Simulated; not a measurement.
## Electronic structure of HfS in real space

Input

```
crystal:
  lattice:
    - [3.5924, 0.0, 0.0]
    - [-1.7962, 3.1111096606, 0.0]
    - [0.0, 0.0, 3.8182]
  atoms:
    - { symbol: Hf, position: [0.0, 0.0, 0.0] }
    - { symbol: S, position: [0.6666666667, 0.3333333333, 0.5] }
basis:
  ecutwfc: 420
kpoints:
  mp_grid: { grid: [15, 15, 14] }
hamiltonian:
  xc: pbesol
  pseudopotentials: { kind: paw, paw: { folder: soft_1 } }
scf:
  occupations: { method: gaussian, width: 0.15 }
output:
  forces: true
  stress: true
  eigenvalues: true
  write_density: true
  write_potential: true
  elf: true
  volumetric_format: npy
```

Run with:

```sh
dft run input.yaml --threads 1 --pin off --max-ram 2048MiB --backend cpu --events-out ev --progress --plain --runs-dir out
```

Below, planes, directions and counts refer to the conventional cell (a = 3.59 Å, b = 3.59 Å, c = 3.82 Å, α = 90.00°, β = 90.00°, γ = 120.00°).

Space group P-6m2; a structure from a database of computed crystals, not necessarily the ambient phase; computed pressure about −24 GPa in this cell; PAW files of the earlier set (soft_1).

Level of theory: DFT PBEsol, scalar-relativistic, plane waves, PAW.

Core electrons are frozen (PAW), and the valence fields are smoothed inside the atomic spheres.

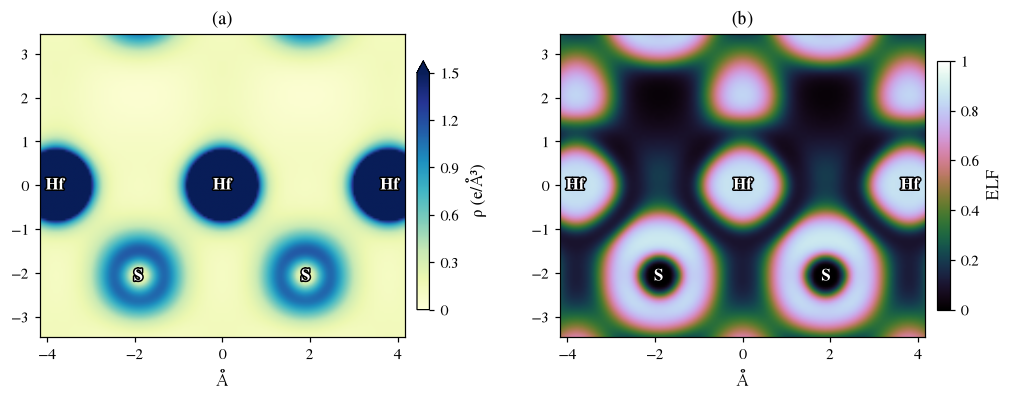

Figure 1. (a) valence pseudo-density; (b) electron localisation function on the (110) plane of the conventional cell.

Question: Interpret the plot.

Answer:
- The plane passes through Hf and S nuclei.
- Hf–S (2.82 Å): ρ at the midpoint is about 0.26 e/Å³; the ELF peaks at about 0.85 in the valence shell of S, 0.8 Å from its nucleus, and is about 0.30 at the midpoint; no shared electron pair shows on this line.
- Between the atoms the lowest density in this plane is 0.04 e/Å³.
- The ELF has a maximum of about 0.85 in the space between the atoms, on no atom or two-centre bond.
- The features right at Hf lie inside the PAW spheres, where the map follows smoothed inner orbitals and isn't to be read closely.

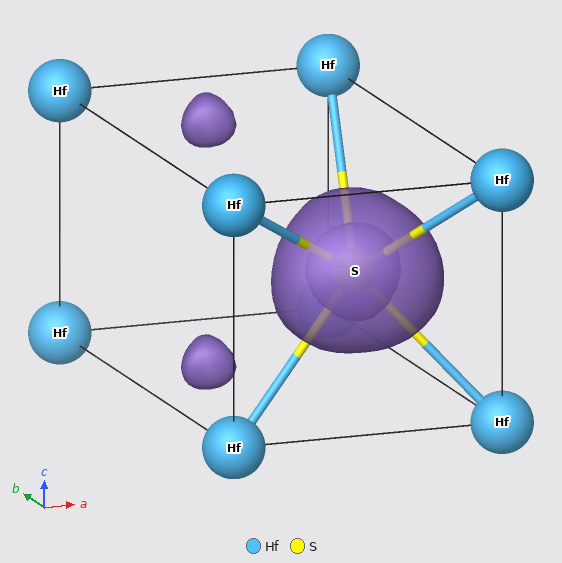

Figure 2. Isosurface of the electron localisation function at 0.75 (purple), seen at an oblique angle. Only the valence region is drawn (cores and ρ < 0.01 e/Å³ removed). Sticks mark near contacts.

Question: Identify the bonds, lone pairs and shells in this picture.

Answer: The surface consists of one region wrapped around S (its valence shell) and one pocket between the atoms, centred on no nucleus (multi-centre or interstitial), counted in one cell of 2 atoms. Regions shared between cells count once.

Question: Does the calculation make it a metal, or give it a gap?

Answer: It is metallic or semimetallic at this level of theory: no gap opens.

The PBEsol single point behind this (2 atoms in its input) took 24 s of wall time on one thread of Arm Neoverse V2, with a peak memory of 0.44 GiB. The host was shared with other jobs. The program was a development build.
